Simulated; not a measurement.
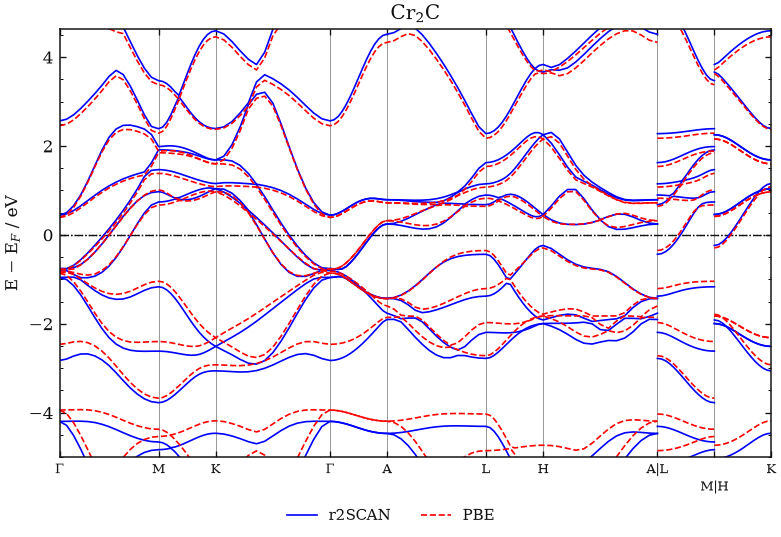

Band structures of Cr2C, space group P-3m1 (No. 164), 3 atoms in the cell, by two methods on the same cell. Each is counted from its own Fermi level.

### What changes from one method to the other?

Both give a metal. The 7 bands that come within 1 eV of the Fermi level differ by 0.08 eV on average and by 0.23 eV at most (between A and L).

Settings. r2SCAN: DFT r2SCAN, scalar-relativistic, plane waves, PAW, no spin polarisation, 18×18×12 k mesh, 500 eV cutoff, Gaussian smearing of 0.1 eV. PBE: DFT PBE, scalar-relativistic, plane waves, PAW, no spin polarisation, 18×18×12 k mesh, 420 eV cutoff, Gaussian smearing of 0.1 eV.

The run has no spin polarisation, so a magnetic state may lie lower.

Time and hardware: of two timed runs behind this (inputs of 3 atoms), the shorter took 99 s of wall time and the longer 2.1 min, on one thread of AMD EPYC (Zen 3). The hosts were shared, and the program was a development build.
